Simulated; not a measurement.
# FeBiO4: what a guessed cell relaxes into, part 2 of 4

Aim: relax a trial structure of FeBiO4 and see where it ends.

DFT PBE, scalar-relativistic, plane waves, PAW. The steps go on from the part before.

## Step 3: Rough relaxation on the coarse mesh

input.yaml reads:

```yaml
crystal:
  lattice:
    - [0.0, 3.35595889, 3.35595889]
    - [3.35595889, 0.0, 3.35595889]
    - [3.35595889, 3.35595889, 0.0]
  atoms:
    - { symbol: Fe, position: [0.75, 0.75, 0.75], spin: 4.0 }
    - { symbol: Bi, position: [0.0, 0.0, 0.0] }
    - { symbol: O, position: [0.87697402, 0.37434199, 0.37434199] }
    - { symbol: O, position: [0.37434199, 0.37434199, 0.37434199] }
    - { symbol: O, position: [0.37434199, 0.87697402, 0.37434199] }
    - { symbol: O, position: [0.37434199, 0.37434199, 0.87697402] }
basis:
  ecutwfc: 420
kpoints:
  mp_grid: { grid: [4, 4, 4] }
hamiltonian:
  xc: pbe
scf:
  occupations: { method: gaussian, width: 0.1 }
  lower_state_search: "off"
output:
  forces: true
  stress: true
  eigenvalues: true
  populations: true
magnetization:
  spin_polarized: true
relax:
  adjacent_minimum: "off"
  f_tol: 0.04
  max_steps: 70
  cell: { stress_tol: 0.4 }
```

Started as:

```sh
> dft run input.yaml --threads 1 --pin off --max-ram 2560MiB --backend cpu --events-out ev --progress --plain --runs-dir out
```

The program printed:

```text
Warning: RAYON_NUM_THREADS=1 ignored (pool sized by the plan → 1); use --threads N
Engine: dft, x86_64-unknown-linux-gnu
Pseudopotentials: kind: paw
Pseudopotential: Fe, paw, valence charge 16, recommended cutoff 420 eV (normal), Fe.paw
Pseudopotential: Bi, paw, valence charge 15, recommended cutoff 420 eV (normal), Bi.paw
Pseudopotential: O, paw, valence charge 6, recommended cutoff 420 eV (normal), O.paw
Functional definition: PBE
  parameter kappa = 0.804
  parameter beta = 0.06672455060314922
  exchange = pbe_x(kappa = kappa, mu = beta*pi^2/3)
  correlation = pbe_c(beta = beta)
Crystal: 6 atoms, lattice volume = 75.593 Å³
Basis set: ecut = 420 eV, 1459 PW (Γ), exchange–correlation on 64×64×64 points (8 copies of the dense FFT grid, shifted against one another)
Bands: 36, of which v1, the nominal top of the filled ones, is band 28 counted from 1 (27 counted from 0)
Symmetry: 24 space group operations
Space group: F-43m (ITA 216), of the structure as read, at distance tolerance 4.2e-5 Å
Magnetic group: BNS 216.74 (UNI 1576), of the structure as read, at distance tolerance 4.2e-5 Å
k-points: 8 of 64 (time reversal used)
Non-local potential: Fe, projectors of the file, l = 0: 3, l = 1: 2, l = 2: 3, l = 3: 1
Non-local potential: Bi, projectors of the file, l = 0: 2, l = 1: 2, l = 2: 2, l = 3: 2
Non-local potential: O, projectors of the file, l = 0: 2, l = 1: 2, l = 2: 1
PAW form: soft (Blöchl's): semilocal exchange-correlation on the pseudo side does not see the compensation charge
PAW one-centre angular grid: Fe, 590 points (default); XC on 64 Gauss nodes
PAW one-centre angular grid: Bi, 590 points (default); XC on 64 Gauss nodes
PAW one-centre angular grid: O, 110 points (default); XC on 64 Gauss nodes
Initial density: superposition of atomic densities (chi_scale 0.1, normalization cell, long waves kept (reshape's long-wave potential 0.04 eV rms))
Starting moments: Σ|m| = 4 μB on 1 of 6 sites
Initial wavefunctions: pseudopotential atomic-orbital guess
Functional: x = pbe(κ = 0.804, μ = 0.2195149727645171), c = pbe(β = 0.06672455060314922)
SCF iter   1: F=—  HF=-19155.381904 eV  |F-HF|=—  |Δ(HF+E_count)|=         —  Δρ=3.96e-1 (↑1.23e-1 ↓3.96e-1)  dr2=2.18e2  dr2_m=1.85e1  M=0.158 μB ∫|m|=0.290 μB  β_m=0.30  ethr=3.10e-3  ⟨swp⟩=6.2  Hψ=2157  notcnv=0
preconditioner: auto → Kerker (q_TF=auto, 2.587 Å⁻¹)  [metal: Δε(μ)=0.037 eV  Ē_g=13.495 eV  σ=0.100 eV  W_gap=0.20  n_scr=14 (ndim 8)  ℏωp=29.3 eV  f_vac=0.000  D(μ)=3.50/eV (n_scr^D=26)]
spin=Collinear: Kerker preconditioning applied to the charge; magnetization (m = ρ↑ − ρ↓) channel mixes plain (no charge-response kernel on spin).
SCF iter   2: F=—  HF=-19139.342363 eV  |F-HF|=—  |Δ(HF+E_count)|=    1.60e1  Δρ=3.00e-1 (↑3.00e-1 ↓1.69e-1)  dr2=1.68e2  dr2_m=3.85e0  M=2.786 μB ∫|m|=2.969 μB  β_m=0.30  ethr=3.10e-3  ⟨swp⟩=4.0  Hψ=1521  notcnv=0  defer=21
preconditioner: auto → none  [insulator: Δε(μ)=0.118 eV  Ē_g=13.452 eV  σ=0.100 eV  W_gap=0.55  n_scr=14 (ndim 8)  ℏωp=29.3 eV  f_vac=0.000  D(μ)=3.87/eV (n_scr^D=26)  ε∞_Penn≈5.7]
SCF iter   3: F=—  HF=-19132.069280 eV  |F-HF|=—  |Δ(HF+E_count)|=    7.27e0  Δρ=1.54e-1 (↑4.30e-2 ↓1.54e-1)  dr2=3.02e1  dr2_m=4.08e0  M=2.227 μB ∫|m|=2.350 μB  β_m=0.30  ethr=3.10e-3  ⟨swp⟩=3.6  Hψ=1515  notcnv=0  defer=20
Mixer restart at iter 3: flushing history
spin-set hold released at iteration 3 (the charge has settled, or the pull on large starting moments outlasts its swing): the magnetisation degrees of freedom join the quasi-Newton model from the next iteration; the mixer history was flushed
SCF iter   4: F=—  HF=-19163.538065 eV  |F-HF|=—  |Δ(HF+E_count)|=    3.15e1  Δρ=4.47e-1 (↑4.47e-1 ↓2.11e-1)  dr2=3.86e2  dr2_m=1.20e1  M=0.888 μB ∫|m|=0.890 μB  β_m=0.11  ethr=3.10e-3  ⟨swp⟩=4.1  Hψ=1449  notcnv=0  defer=20  recentre
SCF iter   5: F=—  HF=-19131.093188 eV  |F-HF|=—  |Δ(HF+E_count)|=    3.24e1  Δρ=4.64e-2 (↑3.19e-2 ↓4.64e-2)  dr2=3.10e0  dr2_m=3.01e-1  M=2.956 μB ∫|m|=3.178 μB  β_m=0.17  ethr=3.10e-3  ⟨swp⟩=3.8  Hψ=1478  notcnv=0  defer=24
SCF iter   6: F=—  HF=-19130.934030 eV  |F-HF|=—  |Δ(HF+E_count)|=   1.59e-1  Δρ=2.02e-2 (↑2.02e-2 ↓1.97e-2)  dr2=2.81e-1  dr2_m=6.43e-2  M=3.231 μB ∫|m|=3.561 μB  β_m=0.31  ethr=3.10e-3  ⟨swp⟩=2.1  Hψ=777  notcnv=0  defer=22
SCF iter   7: F=—  HF=-19131.002336 eV  |F-HF|=—  |Δ(HF+E_count)|=   6.83e-2  Δρ=2.38e-2 (↑8.48e-3 ↓2.38e-2)  dr2=4.26e-1  dr2_m=1.04e-1  M=3.351 μB ∫|m|=3.842 μB  β_m=0.36  ethr=5.11e-4  ⟨swp⟩=2.6  Hψ=1010  notcnv=0  defer=21
SCF iter   8: F=—  HF=-19131.061119 eV  |F-HF|=—  |Δ(HF+E_count)|=   5.88e-2  Δρ=1.40e-2 (↑5.26e-3 ↓1.40e-2)  dr2=2.00e-1  dr2_m=3.85e-2  M=3.197 μB ∫|m|=3.914 μB  β_m=0.40  ethr=5.11e-4  ⟨swp⟩=2.0  Hψ=768  notcnv=0  defer=21
SCF iter   9: F=—  HF=-19131.088218 eV  |F-HF|=—  |Δ(HF+E_count)|=   2.71e-2  Δρ=5.85e-3 (↑5.85e-3 ↓4.70e-3)  dr2=6.64e-3  dr2_m=1.62e-2  M=2.994 μB ∫|m|=3.948 μB  β_m=0.69  ethr=3.64e-4  ⟨swp⟩=2.0  Hψ=648  notcnv=0  defer=21
SCF iter  10: F=—  HF=-19131.104555 eV  |F-HF|=—  |Δ(HF+E_count)|=   1.63e-2  Δρ=5.42e-3 (↑2.73e-3 ↓5.42e-3)  dr2=6.97e-3  dr2_m=1.10e-2  M=2.913 μB ∫|m|=4.088 μB  β_m=0.85  ethr=1.21e-5  ⟨swp⟩=2.1  Hψ=1036  notcnv=0  defer=21
SCF iter  11: F=—  HF=-19131.121825 eV  |F-HF|=—  |Δ(HF+E_count)|=   1.73e-2  Δρ=9.23e-3 (↑3.80e-3 ↓9.23e-3)  dr2=5.38e-2  dr2_m=2.21e-2  M=2.711 μB ∫|m|=4.200 μB  β_m=0.15  ethr=1.21e-5  ⟨swp⟩=2.0  Hψ=887  notcnv=0  defer=21  recentre
SCF iter  12: F=—  HF=-19131.117035 eV  |F-HF|=—  |Δ(HF+E_count)|=   4.79e-3  Δρ=5.68e-3 (↑3.71e-3 ↓5.68e-3)  dr2=1.79e-2  dr2_m=1.27e-2  M=2.769 μB ∫|m|=4.256 μB  β_m=0.47  ethr=1.21e-5  ⟨swp⟩=2.1  Hψ=833  notcnv=0  defer=21
SCF iter  13: F=—  HF=-19131.130101 eV  |F-HF|=—  |Δ(HF+E_count)|=   1.31e-2  Δρ=7.04e-3 (↑3.98e-3 ↓7.04e-3)  dr2=3.33e-2  dr2_m=1.61e-2  M=2.622 μB ∫|m|=4.400 μB  β_m=0.14  ethr=1.21e-5  ⟨swp⟩=2.0  Hψ=827  notcnv=0  defer=21
SCF iter  14: F=—  HF=-19131.142986 eV  |F-HF|=—  |Δ(HF+E_count)|=   1.29e-2  Δρ=6.32e-3 (↑1.78e-3 ↓6.32e-3)  dr2=2.93e-2  dr2_m=8.47e-3  M=2.531 μB ∫|m|=4.518 μB  β_m=0.30  ethr=1.21e-5  ⟨swp⟩=2.1  Hψ=872  notcnv=0  defer=23
SCF iter  15: F=—  HF=-19131.128948 eV  |F-HF|=—  |Δ(HF+E_count)|=   1.40e-2  Δρ=6.86e-3 (↑6.86e-3 ↓6.79e-3)  dr2=4.66e-2  dr2_m=2.03e-2  M=2.456 μB ∫|m|=4.789 μB  β_m=0.76  ethr=1.21e-5  ⟨swp⟩=2.1  Hψ=938  notcnv=0  defer=23
SCF iter  16: F=—  HF=-19131.145023 eV  |F-HF|=—  |Δ(HF+E_count)|=   1.61e-2  Δρ=8.18e-4 (↑8.16e-4 ↓8.18e-4)  dr2=4.41e-4  dr2_m=3.18e-4  M=2.503 μB ∫|m|=4.570 μB  β_m=0.70  ethr=1.21e-5  ⟨swp⟩=2.0  Hψ=985  notcnv=0  defer=23
SCF iter  17: F=—  HF=-19131.145235 eV  |F-HF|=—  |Δ(HF+E_count)|=   2.12e-4  Δρ=1.15e-3 (↑3.44e-4 ↓1.15e-3)  dr2=1.28e-3  dr2_m=2.66e-4  M=2.499 μB ∫|m|=4.547 μB  β_m=0.70  ethr=8.03e-7  ⟨swp⟩=2.1  Hψ=862  notcnv=0  defer=23
SCF iter  18: F=—  HF=-19131.145164 eV  |F-HF|=—  |Δ(HF+E_count)|=   7.09e-5  Δρ=3.84e-4 (↑3.84e-4 ↓3.38e-4)  dr2=5.99e-6  dr2_m=8.77e-5  M=2.508 μB ∫|m|=4.534 μB  β_m=0.71  ethr=8.03e-7  ⟨swp⟩=2.0  Hψ=825  notcnv=0  defer=23
SCF iter  19: F=—  HF=-19131.145229 eV  |F-HF|=—  |Δ(HF+E_count)|=   6.45e-5  Δρ=2.26e-4 (↑2.26e-4 ↓2.23e-4)  dr2=1.89e-5  dr2_m=2.99e-5  M=2.504 μB ∫|m|=4.554 μB  β_m=0.81  ethr=1.09e-8  ⟨swp⟩=3.1  Hψ=1136  notcnv=0  defer=23
SCF iter  20: F=—  HF=-19131.145249 eV  |F-HF|=—  |Δ(HF+E_count)|=   2.02e-5  Δρ=9.26e-5 (↑8.22e-5 ↓9.26e-5)  dr2=2.28e-6  dr2_m=4.37e-6  M=2.505 μB ∫|m|=4.548 μB  β_m=0.91  ethr=1.09e-8  ⟨swp⟩=2.0  Hψ=846  notcnv=0  defer=23
SCF iter  21: F=—  HF=-19131.145252 eV  |F-HF|=—  |Δ(HF+E_count)|=   2.83e-6  Δρ=3.35e-5 (↑3.35e-5 ↓2.41e-5)  dr2=1.43e-6  dr2_m=2.68e-7  M=2.506 μB ∫|m|=4.547 μB  β_m=0.75  ethr=4.14e-9  ⟨swp⟩=2.0  Hψ=851  notcnv=0  defer=23
SCF iter  22: F=—  HF=-19131.145252 eV  |F-HF|=—  |Δ(HF+E_count)|=   1.61e-7  Δρ=7.23e-5 (↑7.82e-6 ↓7.23e-5)  dr2=5.93e-6  dr2_m=8.02e-7  M=2.506 μB ∫|m|=4.547 μB  β_m=0.75  ethr=2.60e-9  ⟨swp⟩=2.0  Hψ=809  notcnv=0  defer=23  recentre
SCF iter  23: F=—  HF=-19131.145252 eV  |F-HF|=—  |Δ(HF+E_count)|=   2.14e-7  Δρ=1.67e-5 (↑3.16e-6 ↓1.67e-5)  dr2=2.78e-7  dr2_m=5.10e-8  M=2.507 μB ∫|m|=4.548 μB  β_m=0.61  ethr=2.60e-9  ⟨swp⟩=1.1  Hψ=553  notcnv=0  defer=23
SCF iter  24: F=—  HF=-19131.145252 eV  |F-HF|=—  |Δ(HF+E_count)|=   4.05e-9  Δρ=1.04e-5 (↑1.63e-6 ↓1.04e-5)  dr2=1.25e-7  dr2_m=1.55e-8  M=2.507 μB ∫|m|=4.548 μB  β_m=0.50  ethr=5.05e-10  ⟨swp⟩=1.2  Hψ=566  notcnv=0  defer=23
iter 25 did not close the SCF: its close was put off until two iterations running show no level that it waits for move by more than its bar (scf_convergence_deferred on its scf_iter line)
SCF iter  25: F=-19131.145252 eV  HF=-19131.145252 eV  |F-HF|=1.23e-8  |Δ(HF+E_count)|=   3.61e-9  Δρ=3.22e-6 (↑7.41e-7 ↓3.22e-6)  dr2=1.31e-8  dr2_m=1.36e-9  M=2.507 μB ∫|m|=4.548 μB  β_m=0.75  ethr=1.82e-10  ⟨swp⟩=9.2  Hψ=1907  notcnv=0
iter 26 did not close the SCF: its close was put off until two iterations running show no level that it waits for move by more than its bar (scf_convergence_deferred on its scf_iter line)
SCF iter  26: F=-19131.145252 eV  HF=-19131.145252 eV  |F-HF|=7.35e-10  |Δ(HF+E_count)|=  2.76e-10  Δρ=8.11e-7 (↑1.79e-7 ↓8.11e-7)  dr2=8.05e-10  dr2_m=9.52e-11  M=2.507 μB ∫|m|=4.548 μB  β_m=0.68  ethr=2.37e-11  ⟨swp⟩=1.1  Hψ=1193  notcnv=0
SCF iter  27: F=-19131.145252 eV  HF=-19131.145252 eV  |F-HF|=1.09e-11  |Δ(HF+E_count)|=  1.82e-11  Δρ=1.17e-7 (↑5.59e-8 ↓1.17e-7)  dr2=1.10e-11  dr2_m=3.46e-12  M=2.507 μB ∫|m|=4.548 μB  ethr=1.46e-12  ⟨swp⟩=1.0  Hψ=1192  notcnv=0
SCF 1 converged in 27 iterations: F = -19131.145252 eV  dr2 = 1.10e-11
relax step   1: F+E_penalty+E_count = -19131.14525189 eV  Δ(F+E_penalty+E_count) = +0.000e0 eV  max|allowed force component| = 1.806e-2 eV/Å  Δτ_max = 0.0000 Å  P = -9.689 GPa  Ω = 75.593 Å³  (27 SCF iters, accepted)
[... from here on, the SCF cycles and remarks between the steps are left out ...]
relax step   2: F+E_penalty+E_count = -19131.33278114 eV  Δ(F+E_penalty+E_count) = -1.875e-1 eV  max|allowed force component| = 2.729e-2 eV/Å  Δτ_max = 0.0060 Å  P = +7.908 GPa  Ω = 65.067 Å³  energy of the carried Pulay correction = +5.146e-2 eV  (11 SCF iters, dr2 threshold 6.00e-7 eV, accepted)
relax step   3: F+E_penalty+E_count = -19131.39612514 eV  Δ(F+E_penalty+E_count) = -6.334e-2 eV  max|allowed force component| = 1.144e-2 eV/Å  Δτ_max = 0.0007 Å  P = -1.079 GPa  Ω = 69.401 Å³  energy of the carried Pulay correction = +2.937e-2 eV  (11 SCF iters, dr2 threshold 6.00e-7 eV, accepted)
relax step   4: F+E_penalty+E_count = -19131.40097173 eV  Δ(F+E_penalty+E_count) = -4.847e-3 eV  max|allowed force component| = 6.528e-3 eV/Å  Δτ_max = 0.0009 Å  P = -0.097 GPa  Ω = 68.848 Å³  energy of the carried Pulay correction = +3.211e-2 eV  (8 SCF iters, dr2 threshold 6.00e-7 eV, accepted)
relax step   5: F+E_penalty+E_count = -19131.38167128 eV  Δ(F+E_penalty+E_count) = +1.930e-2 eV  max|allowed force component| = 6.282e-3 eV/Å  Δτ_max = 0.0000 Å  P = -0.630 GPa  Ω = 68.848 Å³  stress off target by 6.30e-1 GPa  SCF on the basis re-selected at this cell (its energy is not comparable with the rows above)  (8 SCF iters)
relax step   6: F+E_penalty+E_count = -19131.38393497 eV  Δ(F+E_penalty+E_count) = -2.264e-3 eV  max|allowed force component| = 7.718e-4 eV/Å  Δτ_max = 0.0008 Å  P = -0.015 GPa  Ω = 68.515 Å³  energy of the carried Pulay correction = +1.573e-3 eV  (6 SCF iters, dr2 threshold 6.00e-7 eV, accepted)
relax step   7: F+E_penalty+E_count = -19131.38276413 eV  Δ(F+E_penalty+E_count) = +1.171e-3 eV  max|allowed force component| = 7.479e-4 eV/Å  Δτ_max = 0.0000 Å  P = -0.036 GPa  Ω = 68.515 Å³  stress off target by 3.64e-2 GPa  SCF on the basis re-selected at this cell (its energy is not comparable with the rows above)  (7 SCF iters)
basis re-selected at this cell: Δ(F+E_penalty+E_count) = +1.171e-3 eV, ΔP = -0.022 GPa vs the last step (what re-selecting the basis moved, of the pressure what is left beyond the Pulay correction that the steps carried, after the strain that the cell walked since its last selection, with what the two solves' SCF thresholds leave and, on support functions, any second-order correction that the steps lacked; it is no measure of the basis error at this ecutwfc). This SCF's stress stands 3.64e-2 GPa from its target on what of the cell is left free (relax.cell.stress_tol is 4.00e-1 GPa) and its largest allowed force component is 7.48e-4 eV/Å (relax.f_tol is 4.00e-2 eV/Å): within both
SCF converged after 7 iterations
Magnetization: 2.5184 μB (28.7592 up, 26.2408 down)
Absolute magnetization: 4.3607 μB (∫|ρ↑−ρ↓|, with the PAW one-centre terms)
Spin contamination: 1.0973 ħ² per cell (⟨S²⟩ above its minimum at these occupations)
Per-site moments (μB) at R_I (Å): [(3.122353700621696, 1.1108666257040272), (-0.057921115075191404, 1.1107839613835964), (-0.12461792634436672, 0.9469272422934527), (-0.12461792634436694, 0.9469272422934527), (-0.12461792634436694, 0.9469272422934527), (-0.12461792634436727, 0.9469272422934527)]
Free energy (F): -19131.382764 eV
Harris-Foulkes:  -19131.382764 eV  (|F-HF|=1.55e-9)
Internal energy: -19131.341044 eV  (E = F + TS)
E sigma→0 (E₀):  -19131.361904 eV
Entropy (-TS):   -0.041720 eV (-6.953 meV/atom)
Fermi energy:    11.319242 eV
--- Per-component energies (eV) ---
  E_band       = -336.284328
  E_kinetic    = 1325.208045
  E_local      = -4683.060761  (includes V_loc(G=0)·N_el)
  E_nonlocal   = 989.384335
  E_hartree    = 1712.218494
  E_xc         = -555.423995
  E_vxc        = -660.519691  (∫ρ·V_xc dr)
  E_paw        = -12662.497547  (= ΣΔE_a)
  E_vpaw       = -731.743874  (= ΣTr[D̂ρ^β])
  E_aug_tail   = 0.008779  (compensation charges beyond the density's cutoff)
  E_ewald      = -5257.178393
  E_smearing   = -0.041720  (= −TS)
  E_closure    = 0.000000  (closes the sum)
  Σ components = -19131.382764   (vs F -19131.382764, Δ=0.00e0)
--- Forces (eV/Å), atoms counted from 1 ---
  atom   1  Fe     0.00000000    -0.00000000    -0.00000000
  atom   2  Bi    -0.00000000     0.00000000     0.00000000
  atom   3  O      0.00074788    -0.00074788    -0.00074788
  atom   4  O      0.00074788     0.00074788     0.00074788
  atom   5  O     -0.00074788     0.00074788    -0.00074788
  atom   6  O     -0.00074788    -0.00074788     0.00074788
  max |Σ_I F_I| component: 1.38e-16 eV/Å
--- Stress (GPa, compression-positive) ---
       -0.036421       0.000000       0.000000
        0.000000      -0.036421      -0.000000
        0.000000      -0.000000      -0.036421
  P = ⅓ Tr σ = -0.0364 GPa (-0.364 kbar)
--- Band table (eV; the first three rows and the last of 16) ---
  k-point 0 ↑: bands = ["-77.6560", "-43.7343", "-43.7343", "-43.7343", "-11.8555", "-11.8555", "-11.8555", "-11.8128", "-11.8128", "-8.2121", "-4.8123", "-4.8123", "-4.8123", "1.6155", "5.5491", "5.7713", "5.7713", "5.7713", "6.8545", "6.8545", "8.9613", "8.9613", "8.9613", "9.4906", "9.4906", "11.1644", "11.1644", "11.1644", "12.5279", "12.5279", "12.5279", "13.2719", "13.2719", "13.2719", "14.9990", "21.4511"]
[... 3 lines left out ...]
--- Relaxed structure (5 steps of the walk, 5 accepted, 2 SCFs on fresh bases) ---
  F+E_penalty+E_count = -19131.38276413 eV   max|allowed force component| = 7.479e-4 eV/Å   (the final SCF, on the basis selected at the relaxed cell)
  cell:  # Å, volume = 68.5151 Å³
    - [-1.3833805076956748e-33, 3.2477713496071208, 3.2477713496071208]
    - [3.2477713496071208, -4.742511115786535e-33, 3.2477713496071208]
    - [3.2477713496071208, 3.2477713496071208, -4.010051384458016e-33]
  atoms:
    - { symbol: Fe, position: [0.75, 0.75, 0.75] }
    - { symbol: Bi, position: [3.7034356537709337e-17, 3.699397306580074e-17, 3.699397306580073e-17] }
    - { symbol: O, position: [0.8751534851334704, 0.3749488382888433, 0.3749488382888432] }
    - { symbol: O, position: [0.3749488382888433, 0.3749488382888433, 0.3749488382888433] }
    - { symbol: O, position: [0.3749488382888433, 0.8751534851334704, 0.3749488382888432] }
    - { symbol: O, position: [0.3749488382888433, 0.3749488382888433, 0.8751534851334704] }
--- Löwdin populations: 6 sites ---
  site symbol       q [e]    m [muB]
     0     Fe     15.0237     3.1665
     1     Bi     13.8381    -0.1401
     2      O      6.4742    -0.1230
     3      O      6.4742    -0.1230
     4      O      6.4742    -0.1230
     5      O      6.4742    -0.1230
  spilling = 0.004387 (of n_electrons = 55.000000)
```

Run time: 39 s. Hardware: 1 thread of Intel Xeon Platinum 8259CL at 2.50GHz (Skylake/Cascade Lake), shared host; peak memory 0.41 GiB.

Relaxation path:

```csv
step,energy from step 1 (eV/cell),largest force component (eV/Å),pressure (GPa),volume (Å³)
1,0.0000,0.0181,-9.69,75.59
2,-0.1875,0.0273,7.91,65.07
3,-0.2509,0.0114,-1.08,69.40
4,-0.2557,0.0065,-0.10,68.85
5,-0.2364,0.0063,-0.63,68.85
6,-0.2387,0.0008,-0.01,68.52
7,-0.2375,0.0007,-0.04,68.52
```

Step 1 is the start. Steps 5, 7 each repeat the geometry before them on a plane-wave basis chosen anew, so the energy can jump there without any move.

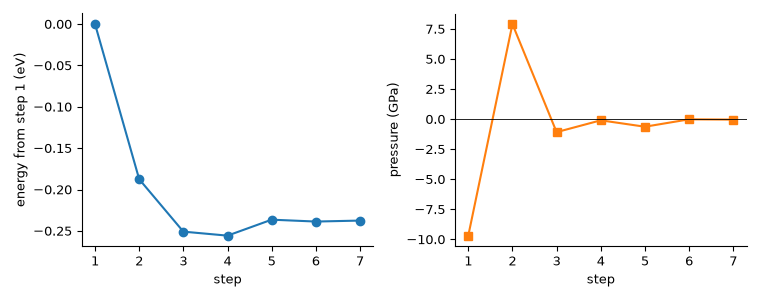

Energy and pressure along the relaxation.

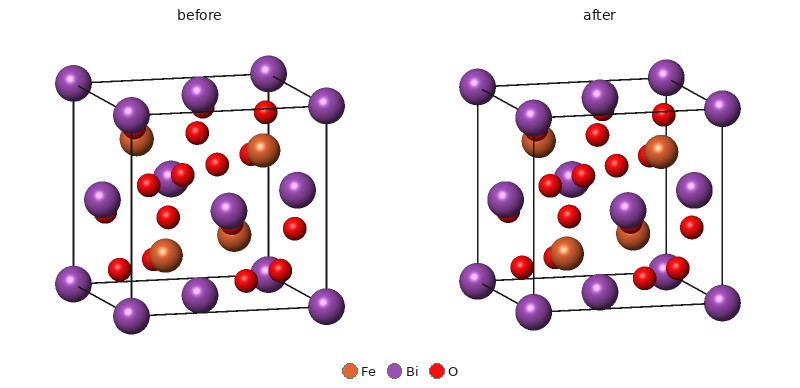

The structure before (left) and after (right) the relaxation, drawn at the same scale.

Lengths and angles in the start's conventional setting:

|  | before | after | change |
| --- | --- | --- | --- |
| a (Å) | 6.712 | 6.496 | -3.2 % |
| b (Å) | 6.712 | 6.496 | -3.2 % |
| c (Å) | 6.712 | 6.496 | -3.2 % |
| volume (Å³/atom) | 12.60 | 11.42 | -9.4 % |
| shortest distance (Å) | 2.361 | 2.296 | -2.8 % |
| space group (0.01 Å) | F-43m | F-43m | same |

The run keeps the 24 symmetry operations of the start, so it could not have lowered the symmetry.

Site by site:

| atom | moment in the atom's sphere (μB) | Löwdin electrons |
| --- | --- | --- |
| Fe1 | 3.12 | 15.02 |
| Bi2 | -0.06 | 13.84 |
| O3 | -0.12 | 6.47 |
| O4 | -0.12 | 6.47 |
| O5 | -0.12 | 6.47 |
| O6 | -0.12 | 6.47 |

The Löwdin counts miss 0.24 of the 55 electrons, which the atomic orbitals do not span, so they are no charges.

(Continued in part 3 of 4.)
